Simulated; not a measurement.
# SrMoO₃: electron bands

SrMoO₃, cubic, space group Pm3̄m (No. 221), with a = 3.952 Å. The bands below were taken from a PBEsol calculation by the program (a plane-wave cutoff of 300 eV and 8 × 8 × 8 k-points). Dots are the computed points. Zero is the Fermi level.

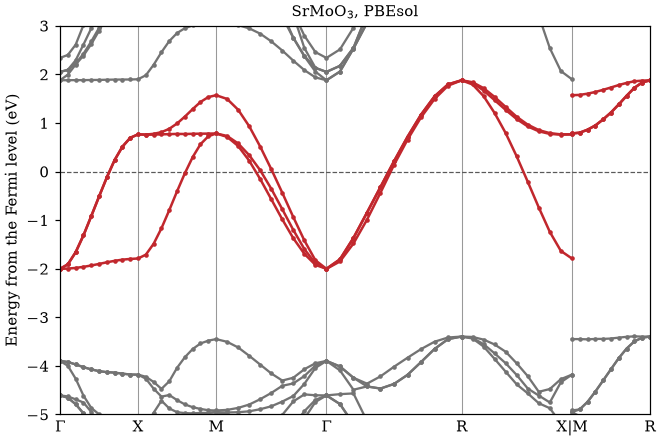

Three bands cross the Fermi level on these lines, so there is no gap. The lowest of them runs from −2.00 eV at Γ to 1.88 eV at R. The run leaves out spin–orbit coupling, which splits some of these bands by up to a few tenths of an eV.

Measured cost: 19 s on 4 threads of Intel Xeon at 2.70GHz, shared host (SCF, optical response and bands, PBEsol, SrMoO3, 5 atoms, k-mesh 8×8×8, cutoff 300 eV, dense mesh 10×10×10).
